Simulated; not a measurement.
# Simulated emission lines of MoSi₂

MoSi₂ (space group I4/mmm, No. 139), a = 3.200 Å and c = 7.861 Å. A PBE calculation by the program (a plane-wave cutoff of 420 eV and 16 × 16 × 16 k-points); the density of states was taken on 28 × 28 × 28 k-points. Each emission line was made from the density of states around the emitting atom, broadened by 0.5 eV (Gaussian, full width), by the core hole's lifetime and by 0.03 eV more for each eV of depth, for the lifetime of the hole that is left in the band, without transition matrix elements; energies count from the Fermi level, not from the core level.

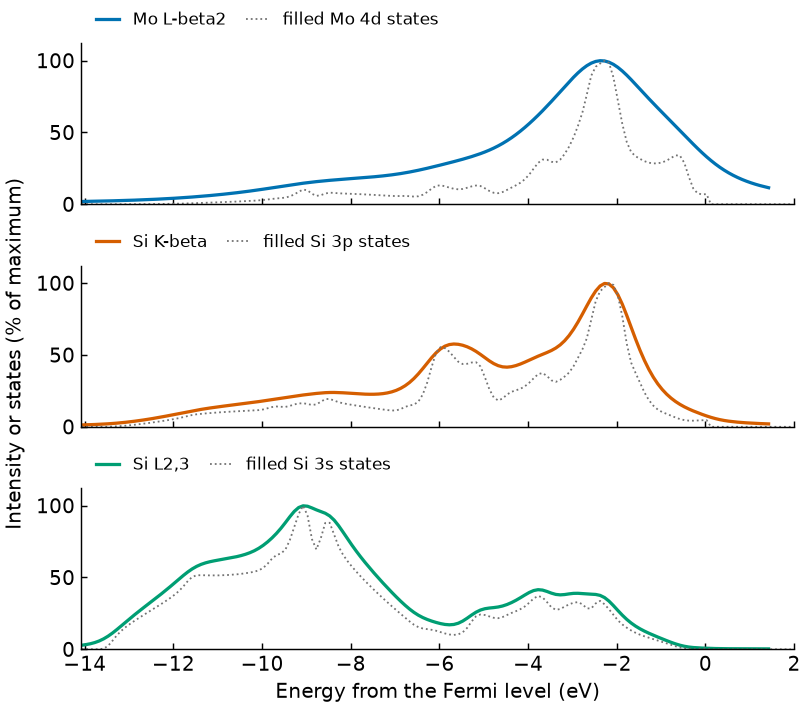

Maxima of at least 15 % of a line's height: Mo L-beta2 at −2.4 eV; Si K-beta at −8.4 eV (24 %), −5.7 eV (58 %) and −2.2 eV (100 %); Si L2,3 at −9.1 eV (100 %), −3.8 eV (42 %) and −2.9 eV (39 %). Each line shows only some of the states around its own atom: Mo L-beta2 the d states of Mo; Si K-beta the p states of Si; Si L2,3 the s and d states of Si (this run's projection holds Si 3s alone).

Cost of the run (SCF, bands and DOS, PBE, Si2Mo, 3 atoms, k-mesh 16×16×16, cutoff 420 eV, dense mesh 28×28×28): 30 s of wall time on 2 threads of Arm Neoverse V2, shared host.
